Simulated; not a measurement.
# Atoms in Cs₂Se

Cs₂Se in the cubic space group Fm3̄m, a = 8.289 Å. The picture shows the structure after relaxing cell and atoms with PBEsol.

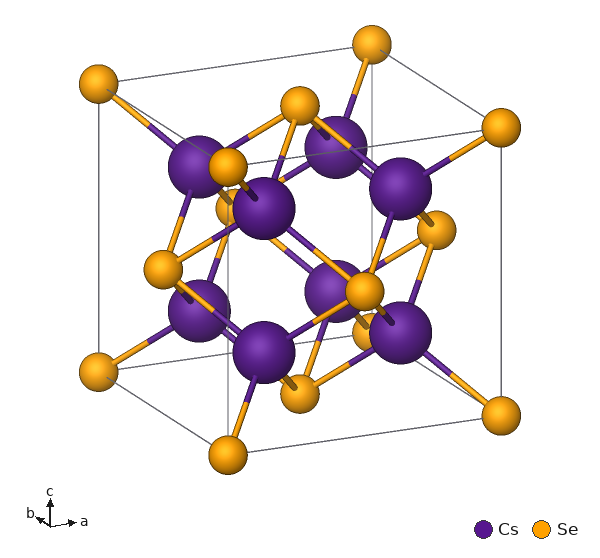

An atom on a face belongs half to this cell, one on an edge a quarter and one at a corner an eighth, since the neighbouring cells share it. That gives:

| element | place | drawn | share of each | atoms |
| --- | --- | --- | --- | --- |
| Cs | inside | 8 | 1 | 8 |
| Se | at a corner | 8 | 1/8 | 1 |
| Se | on a face | 6 | 1/2 | 3 |

So the cell holds 8 Cs and 4 Se, which is four formula units of Cs₂Se.

Its volume is 569.42 Å³ and the atoms in it weigh 1379.13 u, so the density is 1379.13 × 1.6605 / 569.42 = 4.02 g/cm³.

The run says nothing on whether this crystal structure is the stable one.

Cost of the run (cell relaxation, PBEsol, Cs2Se, 3 atoms, k-mesh 6×6×6, cutoff 420 eV): 7 s of wall time on 4 threads of Arm Neoverse V2, shared host.
